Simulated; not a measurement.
# F− with C2H6O: superposition error and deformation

Aim: split the binding of a pair into the counterpoise interaction, the basis-set superposition error and the cost of deforming the fragments.

Program: an electronic-structure code, Gaussian basis. Level of theory: PBE0-D4 structures, single points in def2-TZVPPD. These are calculated values, not measurements.

Levels: PBE-D4, revPBE-D4, BLYP-D4, r2SCAN-D4, B97M-V, PBE0-D4, B3LYP-D4, HSE06-D4, wB97X-V, wB97M-V, B2PLYP, Hartree-Fock, MP2, CCSD, CCSD(T).

Correlated methods freeze the cores. B3LYP uses VWN-RPA correlation. B2PLYP carries no dispersion term here.

129 further runs of the same task are left out: 129 set aside as unsound or not needed. Runs told in other sessions of the task aren't counted.

## 1. The system as given

The relaxed pair: 10 atoms, charge -1, spin multiplicity 1.

Atoms are counted from 1 here; the program's logs count them from 0.

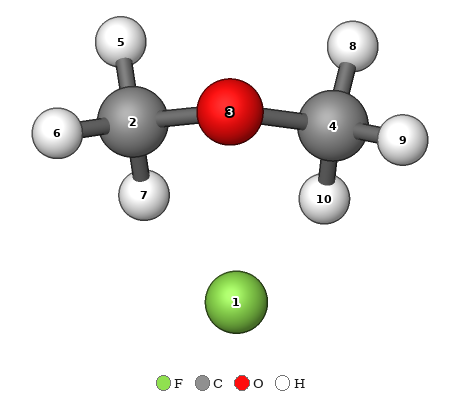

The starting geometry (fluorine green, carbon grey, oxygen red, hydrogen white); atoms are numbered from 1 in the order of the file.

Geometry (Å):

```
F    -0.53410   -0.15633   -2.37214
C     1.17331   -0.24428    0.06034
O     0.33079    0.59088    0.82903
C    -1.02607    0.34682    0.51664
H     1.17803   -1.27110    0.46889
H     2.18865    0.15824    0.14017
H     0.82626   -0.27502   -0.99004
H    -1.37267   -0.58562    0.99801
H    -1.60783    1.17852    0.92790
H    -1.15639    0.25790   -0.57870
```

Atoms 1 to 1 are fragment A (F−), the rest fragment B (C2H6O). From earlier runs, pair energy (eV) and counterpoise interaction (meV):

| method | E(pair) | interaction |
| --- | --- | --- |
| PBE-D4 | -6931.41836 | -700 |
| revPBE-D4 | -6937.34278 | -642 |
| BLYP-D4 | -6937.72321 | -648 |
| r2SCAN-D4 | -6935.42653 | -720 |
| B97M-V | -6937.27997 | -687 |
| PBE0-D4 | -6931.53634 | -707 |
| B3LYP-D4 | -6939.63345 | -677 |
| HSE06-D4 | -6931.17690 | -705 |
| wB97X-V | -6936.72778 | -665 |
| wB97M-V | -6936.26612 | -677 |
| B2PLYP | -6934.22030 | -621 |
| Hartree-Fock | -6900.93376 | -524 |
| MP2 | -6925.21917 | -609 |
| CCSD(T) | -6926.79524 | -635 |

First each fragment is run alone in its own basis, frozen in the shape it has in the pair (a, b).

## 2. wB97X-V/def2-TZVPPD

Input file a/in.yaml:

```yaml
crystal:
  periodic: [false, false, false]
  atoms:
    - {symbol: F, position_ang: [-0.534098, -0.156330, -2.372141]}
basis:
  gaussian: {orbitals: "def2-TZVPPD.json"}
total_charge: -1
hamiltonian: {xc: {name: wB97X-V}}
```

Input file b/in.yaml:

```yaml
crystal:
  periodic: [false, false, false]
  atoms:
    - {symbol: C, position_ang: [1.173312, -0.244278, 0.060337]}
    - {symbol: O, position_ang: [0.330791, 0.590875, 0.829032]}
    - {symbol: C, position_ang: [-1.026066, 0.346818, 0.516644]}
    - {symbol: H, position_ang: [1.178031, -1.271097, 0.468886]}
    - {symbol: H, position_ang: [2.188653, 0.158237, 0.140171]}
    - {symbol: H, position_ang: [0.826264, -0.275018, -0.990041]}
    - {symbol: H, position_ang: [-1.372671, -0.585624, 0.998005]}
    - {symbol: H, position_ang: [-1.607829, 1.178516, 0.927904]}
    - {symbol: H, position_ang: [-1.156388, 0.257900, -0.578698]}
basis:
  gaussian: {orbitals: "def2-TZVPPD.json"}
hamiltonian: {xc: {name: wB97X-V}}
```

The basis file named in the input lies beside it (Basis Set Exchange, JSON).

The same command starts each run, in its folder.

Started as:

```bash
$ dft run in.yaml --threads 4 --pin off --events-out ev --progress --plain --max-ram 9574MiB
```

Log of a:

```text
Functional definition: wB97X-V
  name "wB97X-V"
  cite "Mardirossian & Head-Gordon, Phys. Chem. Chem. Phys. 16, 9904 (2014) doi:10.1039/C3CP54374A"
  cite "Becke, J. Chem. Phys. 107, 8554 (1997) doi:10.1063/1.475007"
  cite "Vydrov & Van Voorhis, J. Chem. Phys. 133, 244103 (2010) doi:10.1063/1.3521275"
  parameter omega = 0.3/bohr
  parameter cx = 0.167
  parameter cx1 = 0.603
  parameter cx2 = 1.194
  parameter css0 = 0.556
  parameter css1 = -0.257
  parameter cos0 = 1.219
  parameter cos1 = -1.850
  parameter b = 6.0
  parameter c = 0.01
  exchange = spin_sum(e_x_unif_sr(omega)*poly(b97_u_x, 1 - cx, cx1, cx2)) + cx*exact_x_sr(omega) + exact_x_lr(omega)
  correlation = spin_sum(e_c_pw_same_spin*poly(b97_u_same, css0, css1))
      + integral(e_c_pw_opposite_spin*poly(b97_u_opposite, cos0, cos1)) + vv10(b, c)
197 factors; their error is unknown
52 factors; integrals over basis functions are off by at most 4.8e-5 eV
mean field evaluation 1: about -2705.5467 eV, gradient 8.9e1 eV
mean field evaluation 2: about -2701.9389 eV, gradient 1.2e2 eV
mean field evaluation 4: about -2717.2989 eV, gradient 4.7e-1 eV
mean field evaluation 8: about -2717.3078 eV, gradient 1.7e-3 eV
mean field -2717.30775250 eV, -99.8592180471 hartree, gradient 5.3e-5 eV, S^2 0.000000; 0 other end points of the search recorded, 0 dependent functions left out
reference -2717.30775130 eV, -99.8592180030 hartree; 5, 5 occupied and 35, 35 virtual orbitals, 197 factors
Total energy: -2717.30775130 eV, -99.8592180030 hartree
```

Log of b (excerpt; [...] marks lines left out):

```text
[... 5 set-up lines as earlier in the session ...]
[...]
      + integral(e_c_pw_opposite_spin*poly(b97_u_opposite, cos0, cos1)) + vv10(b, c)
886 factors; their error is unknown
302 factors; integrals over basis functions are off by at most 2.1e-5 eV
[...]
mean field -4218.75293375 eV, -155.0363107417 hartree, gradient 1.4e-5 eV, S^2 0.000000; 0 other end points of the search recorded, 0 dependent functions left out
reference -4218.75293178 eV, -155.0363106693 hartree; 13, 13 occupied and 203, 203 virtual orbitals, 886 factors
Total energy: -4218.75293178 eV, -155.0363106693 hartree
```

Wall times: 0.2 s (a), 3.5 s (b) on 4 threads of Arm Neoverse V2, shared host.

## 3. wB97M-V/def2-TZVPPD

The same edit goes into each in.yaml of step 2 (a, b):

```diff
-hamiltonian: {xc: {name: wB97X-V}}
+hamiltonian: {xc: {name: wB97M-V}}
```

Each run has its own folder and the same command.

Started as:

```bash
$ dft run in.yaml --threads 4 --pin off --events-out ev --progress --plain --max-ram 9574MiB
```

a printed (excerpt; [...] marks lines left out):

```text
Functional definition: wB97M-V
  name "wB97M-V"
  cite "Mardirossian & Head-Gordon, J. Chem. Phys. 144, 214110 (2016) doi:10.1063/1.4952647"
[... 2 set-up lines as earlier in the session ...]
  # Of w^i u^j: cxij and so on, Table III.
[...]
  gx(w, u) = 1 - cx + cx01*u + cx10*w
  gss(w, u) = css00 + css04*u^4 + css10*w + css20*w^2 + css43*w^4*u^3
  gos(w, u) = cos00 + cos10*w + (cos20 + cos21*u)*w^2 + (cos60 + cos61*u)*w^6
[...]
      + integral(e_c_pw_mod_opposite_spin*gos(b97_w_opposite, b97_u_opposite)) + vv10(b, c)
197 factors; their error is unknown
52 factors; integrals over basis functions are off by at most 4.8e-5 eV
[...]
mean field -2717.60186938 eV, -99.8700266432 hartree, gradient 1.8e-5 eV, S^2 0.000000; 0 other end points of the search recorded, 0 dependent functions left out
reference -2717.60189901 eV, -99.8700277317 hartree; 5, 5 occupied and 35, 35 virtual orbitals, 197 factors
Total energy: -2717.60189901 eV, -99.8700277317 hartree
```

Log of b (excerpt; [...] marks lines left out):

```text
[... 5 set-up lines as earlier in the session ...]
  # Of w^i u^j: cxij and so on, Table III.
[...]
  gx(w, u) = 1 - cx + cx01*u + cx10*w
  gss(w, u) = css00 + css04*u^4 + css10*w + css20*w^2 + css43*w^4*u^3
  gos(w, u) = cos00 + cos10*w + (cos20 + cos21*u)*w^2 + (cos60 + cos61*u)*w^6
[...]
      + integral(e_c_pw_mod_opposite_spin*gos(b97_w_opposite, b97_u_opposite)) + vv10(b, c)
886 factors; their error is unknown
302 factors; integrals over basis functions are off by at most 2.1e-5 eV
[...]
mean field -4217.98452211 eV, -155.0080721349 hartree, gradient 4.9e-5 eV, S^2 0.000000; 0 other end points of the search recorded, 0 dependent functions left out
reference -4217.98457290 eV, -155.0080740015 hartree; 13, 13 occupied and 203, 203 virtual orbitals, 886 factors
Total energy: -4217.98457290 eV, -155.0080740015 hartree
```

They took 0.2 s (a), 4.2 s (b) on 4 threads of Arm Neoverse V2, shared host.

## 4. B2PLYP/def2-TZVPPD

The same edit goes into each in.yaml of step 3 (a, b):

```diff
-hamiltonian: {xc: {name: wB97M-V}}
+hamiltonian: {xc: {name: B2PLYP}}
```

Each run has its own folder and the same command.

Started as:

```bash
$ dft run in.yaml --threads 4 --pin off --events-out ev --progress --plain --max-ram 9574MiB
```

Log of a (excerpt; [...] marks lines left out):

```text
Functional definition: B2PLYP
  name "B2PLYP"
  cite "Grimme, J. Chem. Phys. 124, 034108 (2006) doi:10.1063/1.2148954"
  cite "Becke, Phys. Rev. A 38, 3098 (1988) doi:10.1103/PhysRevA.38.3098"
  cite "Lee, Yang & Parr, Phys. Rev. B 37, 785 (1988) doi:10.1103/PhysRevB.37.785"
[...]
257 factors; integrals over basis functions are off by at most 1.5e-4 eV
[...]
mean field -2714.40500266 eV, -99.7525439580 hartree, gradient 9.1e-6 eV, S^2 0.000000; 0 other end points of the search recorded, 0 dependent functions left out
1 core orbitals not correlated: weight in the atoms' cores, before any rotation towards them, 1.000 or more for the frozen orbitals, at most 0.000 for the correlated occupied ones
reference -2714.40510179 eV, -99.7525476009 hartree; 4, 4 occupied and 35, 35 virtual orbitals, 257 factors
second order -9.42534965 eV of doubles, -0.00000000 eV of singles
Total energy: -2716.94994619 eV, -99.8460689078 hartree
```

Output in b (excerpt; [...] marks lines left out):

```text
[... 5 set-up lines as earlier in the session ...]
[...]
1237 factors; integrals over basis functions are off by at most 1.2e-3 eV
[...]
mean field -4211.32452118 eV, -154.7633216149 hartree, gradient 7.7e-6 eV, S^2 0.000000; 0 other end points of the search recorded, 0 dependent functions left out
3 core orbitals not correlated: weight in the atoms' cores, before any rotation towards them, 1.000 or more for the frozen orbitals, at most 0.000 for the correlated occupied ones
reference -4211.32467812 eV, -154.7633273826 hartree; 10, 10 occupied and 203, 203 virtual orbitals, 1237 factors
second order -19.66928565 eV of doubles, -0.00000000 eV of singles
Total energy: -4216.63538525 eV, -154.9584922698 hartree
```

Wall times: 0.15 s (a), 2.7 s (b) on 4 threads of Arm Neoverse V2, shared host.

## 5. B97M-V/def2-TZVPPD

Each input of step 4 (a, b) changes in the same lines:

```diff
-hamiltonian: {xc: {name: B2PLYP}}
+hamiltonian: {xc: {name: B97M-V}}
```

The same command starts each run, in its folder.

Started as:

```bash
$ dft run in.yaml --threads 4 --pin off --events-out ev --progress --plain --max-ram 9574MiB
```

Output in a (excerpt; [...] marks lines left out):

```text
Functional definition: B97M-V
  name "B97M-V"
  cite "Mardirossian & Head-Gordon, J. Chem. Phys. 142, 074111 (2015) doi:10.1063/1.4907719"
[... 2 set-up lines as earlier in the session ...]
  # Of w^i u^j: cxij and so on, Table III.
[...]
  gx(w, u) = cx00 + cx01*u + cx02*u^2 + (cx10 + cx11*u)*w
  gss(w, u) = css00 + css02*u^2 + css10*w + (css32*w^3 + css42*w^4)*u^2
  gos(w, u) = cos00 + cos01*u + cos03*u^3 + cos10*w + cos32*w^3*u^2
[...]
      + integral(e_c_pw_mod_opposite_spin*gos(b97_w_opposite, b97_u_opposite)) + vv10(b, c)
197 factors; their error is unknown
[...]
mean field -2717.16474812 eV, -99.8539627329 hartree, gradient 8.6e-6 eV, S^2 0.000000; 0 other end points of the search recorded, 0 dependent functions left out
reference -2717.16478331 eV, -99.8539640264 hartree; 5, 5 occupied and 35, 35 virtual orbitals, 197 factors
Total energy: -2717.16478331 eV, -99.8539640264 hartree
```

Log of b (excerpt; [...] marks lines left out):

```text
[... 5 set-up lines as earlier in the session ...]
  # Of w^i u^j: cxij and so on, Table III.
[...]
  gx(w, u) = cx00 + cx01*u + cx02*u^2 + (cx10 + cx11*u)*w
  gss(w, u) = css00 + css02*u^2 + css10*w + (css32*w^3 + css42*w^4)*u^2
  gos(w, u) = cos00 + cos01*u + cos03*u^3 + cos10*w + cos32*w^3*u^2
[...]
      + integral(e_c_pw_mod_opposite_spin*gos(b97_w_opposite, b97_u_opposite)) + vv10(b, c)
886 factors; their error is unknown
[...]
mean field -4219.42420931 eV, -155.0609796636 hartree, gradient 3.3e-5 eV, S^2 0.000000; 0 other end points of the search recorded, 0 dependent functions left out
reference -4219.42426816 eV, -155.0609818265 hartree; 13, 13 occupied and 203, 203 virtual orbitals, 886 factors
Total energy: -4219.42426816 eV, -155.0609818265 hartree
```

They took 0.2 s (a), 4.3 s (b) on 4 threads of Arm Neoverse V2, shared host.

## 6. CCSD(T)/def2-TZVPPD

The same edit goes into each in.yaml of step 5 (a, b):

```diff
-hamiltonian: {xc: {name: B97M-V}}
+correlation: {method: ccsd_t}
```

One command serves all of them, each in its own folder.

Started as:

```bash
$ dft run in.yaml --threads 4 --pin off --events-out ev --progress --plain --max-ram 9574MiB
```

Log of a (excerpt; [...] marks lines left out):

```text
Functional definition: HF
  name "HF"
  cite "Fock, Z. Phys. 61, 126 (1930) doi:10.1007/BF01340294"
  parent pbe
[...]
257 factors; integrals over basis functions are off by at most 1.5e-4 eV
[...]
mean field -2706.33087263 eV, -99.4558251521 hartree, gradient 3.0e-6 eV, S^2 0.000000; 0 other end points of the search recorded, 0 dependent functions left out
1 core orbitals not correlated: weight in the atoms' cores, before any rotation towards them, 1.000 or more for the frozen orbitals, at most 0.000 for the correlated occupied ones
reference -2706.33087263 eV, -99.4558251521 hartree; 4, 4 occupied and 35, 35 virtual orbitals, 257 factors
second order -7.81390746 eV of doubles, -0.00000000 eV of singles
cycle   1  -7.41661809 eV  change    4.0e-1 eV  update   9.9e-2
[...]
cycle   9  -7.66117948 eV  change    1.9e-6 eV  update   3.4e-6
perturbative correction -0.25873591 eV, -0.0095083692 hartree
Total energy: -2714.25078801 eV, -99.7468766742 hartree
```

b printed (excerpt; [...] marks lines left out):

```text
[... 4 set-up lines as earlier in the session ...]
[...]
1237 factors; integrals over basis functions are off by at most 1.2e-3 eV
[...]
mean field -4194.07696792 eV, -154.1294857234 hartree, gradient 1.6e-6 eV, S^2 0.000000; 0 other end points of the search recorded, 0 dependent functions left out
3 core orbitals not correlated: weight in the atoms' cores, before any rotation towards them, 1.000 or more for the frozen orbitals, at most 0.000 for the correlated occupied ones
reference -4194.07696792 eV, -154.1294857234 hartree; 10, 10 occupied and 203, 203 virtual orbitals, 1237 factors
second order -16.34783952 eV of doubles, -0.00000000 eV of singles
cycle   1  -16.69472593 eV  change   -3.5e-1 eV  update   8.1e-2
[...]
cycle   9  -17.16915405 eV  change   -6.0e-6 eV  update   1.5e-5
perturbative correction -0.62216710 eV, -0.0228642192 hartree
Total energy: -4211.86828906 eV, -154.7833047161 hartree
```

They took 0.15 s (a), 32 s (b) on 4 threads of Arm Neoverse V2, shared host; peak memory 3.3 GiB.

## 7. Relaxing C2H6O alone

Input file relax-b/in.yaml:

```yaml
crystal:
  periodic: [false, false, false]
  atoms:
    - {symbol: C, position_ang: [1.173312, -0.244278, 0.060337]}
    - {symbol: O, position_ang: [0.330791, 0.590875, 0.829032]}
    - {symbol: C, position_ang: [-1.026066, 0.346818, 0.516644]}
    - {symbol: H, position_ang: [1.178031, -1.271097, 0.468886]}
    - {symbol: H, position_ang: [2.188653, 0.158237, 0.140171]}
    - {symbol: H, position_ang: [0.826264, -0.275018, -0.990041]}
    - {symbol: H, position_ang: [-1.372671, -0.585624, 0.998005]}
    - {symbol: H, position_ang: [-1.607829, 1.178516, 0.927904]}
    - {symbol: H, position_ang: [-1.156388, 0.257900, -0.578698]}
basis:
  gaussian: {orbitals: def2-TZVP}
hamiltonian: {xc: pbe0, dispersion: d4}
relax: {f_tol: 0.005, max_steps: 200}
```

Started as:

```bash
$ dft run in.yaml --threads 4 --pin off --events-out ev --progress --plain --max-ram 9574MiB
```

Standard output (excerpt; [...] marks lines left out):

```text
Functional definition: PBE0
  name "PBE0"
  cite "Adamo & Barone, J. Chem. Phys. 110, 6158 (1999) doi:10.1063/1.478522"
  cite "Perdew, Burke & Ernzerhof, Phys. Rev. Lett. 77, 3865 (1996) doi:10.1103/PhysRevLett.77.3865"
[... 1 set-up line as earlier in the session ...]
[...]
775 factors; their error is unknown
[...]
mean field -4215.06280534 eV, -154.9007010242 hartree, gradient 3.5e-5 eV, S^2 0.000000; 0 other end points of the search recorded, 0 dependent functions left out
[...]
reference -4215.06283236 eV, -154.9007020171 hartree; 13, 13 occupied and 116, 116 virtual orbitals, 775 factors
relax step   1: F+E_penalty+E_count = -4215.14515227 eV  Δ(F+E_penalty+E_count) = +0.000e0 eV  max|allowed force component| = 6.282e-1 eV/Å  Δτ_max = 0.0000 Å  (24 SCF iters, accepted)
[...]
Total energy: -4215.20952388 eV, -154.9060928308 hartree
Atom 0 at     1.173579    -0.238489     0.059263 Å, force     0.000763     0.000471     0.000076 eV/Å
Atom 1 at     0.324520     0.692432     0.667253 Å, force    -0.000190    -0.000071    -0.000786 eV/Å
Atom 2 at    -1.023889     0.352081     0.515186 Å, force    -0.000342     0.000764     0.000304 eV/Å
Atom 3 at     1.053514    -1.240698     0.495753 Å, force    -0.000465     0.000004     0.000320 eV/Å
Atom 4 at     2.199450     0.094979     0.218177 Å, force    -0.000866    -0.000351     0.000353 eV/Å
Atom 5 at     0.986242    -0.310368    -1.021984 Å, force     0.000391    -0.000018    -0.000300 eV/Å
Atom 6 at    -1.249250    -0.621831     0.973522 Å, force     0.000493    -0.000248     0.000119 eV/Å
Atom 7 at    -1.617856     1.120879     1.010179 Å, force     0.000647    -0.000752     0.000042 eV/Å
Atom 8 at    -1.312213     0.307344    -0.545109 Å, force    -0.000431     0.000201    -0.000128 eV/Å
Dipole moment:    -0.080866    -0.205808    -0.123168 e Å
```

Wall time 4.9 s (4 threads of Arm Neoverse V2, shared host).

Along the way:

| step | energy from step 1 (eV) | largest force component (eV/Å) |
| --- | --- | --- |
| 1 | 0.0000 | 0.6282 |
| 2 | -0.0461 | 0.3234 |
| 3 | -0.0621 | 0.0733 |
| 4 | -0.0643 | 0.0161 |
| 5 | -0.0643 | 0.0009 |

Close pairs (by a distance rule), those that changed most:

| bond | before (Å) | after (Å) | change (Å) |
| --- | --- | --- | --- |
| C1–O2 | 1.414 | 1.399 | -0.015 |
| O2–C3 | 1.414 | 1.399 | -0.015 |
| C1–H6 | 1.107 | 1.100 | -0.007 |
| C3–H9 | 1.107 | 1.100 | -0.007 |
| C1–H4 | 1.105 | 1.100 | -0.005 |
| C3–H7 | 1.105 | 1.100 | -0.005 |
| C1–H5 | 1.095 | 1.090 | -0.005 |
| C3–H8 | 1.095 | 1.090 | -0.005 |

## 8. PBE-D4/def2-TZVPPD

Input file free-b/in.yaml:

```yaml
crystal:
  periodic: [false, false, false]
  atoms:
    - {symbol: C, position_ang: [1.173579, -0.238489, 0.059263]}
    - {symbol: O, position_ang: [0.324520, 0.692432, 0.667253]}
    - {symbol: C, position_ang: [-1.023889, 0.352081, 0.515186]}
    - {symbol: H, position_ang: [1.053514, -1.240698, 0.495753]}
    - {symbol: H, position_ang: [2.199450, 0.094979, 0.218177]}
    - {symbol: H, position_ang: [0.986242, -0.310368, -1.021984]}
    - {symbol: H, position_ang: [-1.249250, -0.621831, 0.973522]}
    - {symbol: H, position_ang: [-1.617856, 1.120879, 1.010179]}
    - {symbol: H, position_ang: [-1.312213, 0.307344, -0.545109]}
basis:
  gaussian: {orbitals: "def2-TZVPPD.json"}
hamiltonian: {xc: pbe, dispersion: d4}
```

Started as:

```bash
$ dft run in.yaml --threads 4 --pin off --events-out ev --progress --plain --max-ram 9574MiB
```

Standard output:

```text
Functional definition: PBE
  name "PBE"
[... 2 set-up lines as earlier in the session ...]
  parameter kappa = 0.804
  parameter beta = 0.06672455060314922
  exchange = pbe_x(kappa = kappa, mu = beta*pi^2/3)
  correlation = pbe_c(beta = beta)
886 factors; their error is unknown
mean field evaluation 1: about -4205.7480 eV, gradient 6.3e1 eV
mean field evaluation 2: about -4186.8541 eV, gradient 1.1e2 eV
mean field evaluation 4: about -4214.7357 eV, gradient 7.9e0 eV
mean field evaluation 8: about -4214.8455 eV, gradient 4.7e-2 eV
mean field evaluation 16: about -4214.8106 eV, gradient 6.5e-5 eV
mean field -4214.81064394 eV, -154.8914342634 hartree, gradient 1.9e-5 eV, S^2 0.000000; 0 other end points of the search recorded, 0 dependent functions left out
reference -4214.81068646 eV, -154.8914358260 hartree; 13, 13 occupied and 203, 203 virtual orbitals, 886 factors
Total energy: -4214.91101427 eV, -154.8951228050 hartree
```

Run time: 1.1 s. Hardware: 4 threads of Arm Neoverse V2, shared host.

## 9. r2SCAN-D4/def2-TZVPPD

Changes to free-b/in.yaml since step 8:

```diff
@@ -14,2 +14,2 @@
   gaussian: {orbitals: "def2-TZVPPD.json"}
-hamiltonian: {xc: pbe, dispersion: d4}
+hamiltonian: {xc: r2scan, dispersion: d4}
```

Started as:

```bash
$ dft run in.yaml --threads 4 --pin off --events-out ev --progress --plain --max-ram 9574MiB
```

Standard output:

```text
Functional definition: r2SCAN
  name "r2SCAN"
  cite "Furness, Kaplan, Ning, Perdew & Sun, J. Phys. Chem. Lett. 11, 8208 (2020) doi:10.1021/acs.jpclett.0c02405"
  cite "Furness, Kaplan, Ning, Perdew & Sun, J. Phys. Chem. Lett. 11, 9248 (2020) doi:10.1021/acs.jpclett.0c03077"
  parent r2scan
  parameter k0 = 0.174
  parameter k1 = 0.065
  parameter a1 = 4.9479
  exchange = r2scan_x(k0 = k0, k1 = k1, a1 = a1)
  correlation = r2scan_c
886 factors; their error is unknown
mean field evaluation 1: about -4210.4545 eV, gradient 5.7e1 eV
mean field evaluation 2: about -4203.3302 eV, gradient 8.0e1 eV
mean field evaluation 4: about -4217.6689 eV, gradient 4.2e0 eV
mean field evaluation 8: about -4217.7064 eV, gradient 4.7e-2 eV
mean field evaluation 16: about -4217.6696 eV, gradient 2.5e-5 eV
mean field -4217.66958202 eV, -154.9964982999 hartree, gradient 1.1e-5 eV, S^2 0.000000; 0 other end points of the search recorded, 0 dependent functions left out
reference -4217.66959445 eV, -154.9964987568 hartree; 13, 13 occupied and 203, 203 virtual orbitals, 886 factors
Total energy: -4217.69437907 eV, -154.9974095749 hartree
```

Run time: 2 s. Hardware: 4 threads of Arm Neoverse V2, shared host.

## 10. PBE0-D4/def2-TZVPPD

Changes to free-b/in.yaml since step 9:

```diff
@@ -14,2 +14,3 @@
   gaussian: {orbitals: "def2-TZVPPD.json"}
-hamiltonian: {xc: r2scan, dispersion: d4}
+hamiltonian: {xc: pbe0, dispersion: d4}
+output: {orbitals: {seedname: orbitals}}
```

Started as:

```bash
$ dft run in.yaml --threads 4 --pin off --events-out ev --progress --plain --max-ram 9574MiB
```

Standard output (excerpt; [...] marks lines left out):

```text
[... 5 set-up lines as earlier in the session ...]
  parameter a = 0.25
[... 2 set-up lines as earlier in the session ...]
  exchange = (1 - a)*pbe_x(kappa = kappa, mu = beta*pi^2/3) + a*exact_x
[... 1 set-up line as earlier in the session ...]
886 factors; their error is unknown
mean field evaluation 1: about -4210.0189 eV, gradient 4.9e1 eV
mean field evaluation 2: about -4207.5750 eV, gradient 6.0e1 eV
mean field evaluation 4: about -4215.2150 eV, gradient 2.6e0 eV
mean field evaluation 8: about -4215.2123 eV, gradient 4.7e-2 eV
mean field -4215.21232338 eV, -154.9061957108 hartree, gradient 2.1e-5 eV, S^2 0.000000; 0 other end points of the search recorded, 0 dependent functions left out
reference -4215.21235533 eV, -154.9061968849 hartree; 13, 13 occupied and 203, 203 virtual orbitals, 886 factors
Total energy: -4215.29465434 eV, -154.9092213177 hartree
```

Wall time 1.3 s (4 threads of Arm Neoverse V2, shared host).

[end of part 1 of 2]
